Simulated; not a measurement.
# Pd: electrical resistivity against temperature

Palladium (Pd, space group Fm3̄m, No. 225); a = 3.945 Å. Computed with PBE: phonons by linear response on 8 × 8 × 8 wavevectors and couplings interpolated to a 44 × 44 × 44 mesh, at the computed lattice constants.

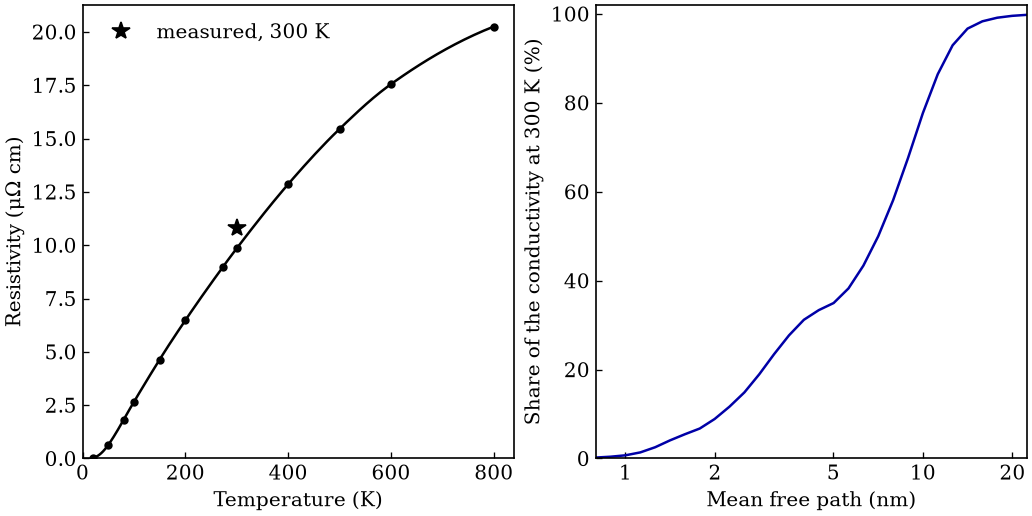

At 300 K scattering by phonons gives 9.85 μΩ cm. The measured resistivity of Pd is 10.8 μΩ cm, so the calculation is 9 % too low. Between 20 and 50 K the resistivity rises as T to the power 3.5: fewer phonons are excited, and those that are scatter electrons through small angles. At 300 K electrons with mean free paths under 7.1 nm carry half of the current; wires thinner than that conduct clearly worse than the bulk. Impurities, defects and surfaces, which add to the resistivity of a real sample, are left out.

The run (DFPT phonons and electron-phonon coupling, PBE, Pd, 1 atom, k-mesh 24×24×24, cutoff 420 eV, q-mesh 8×8×8, dense mesh 44×44×44) took 7.9 min on 1 × NVIDIA GB200 (shared by up to 2 runs) with 16 threads of Arm Neoverse V2, shared host.
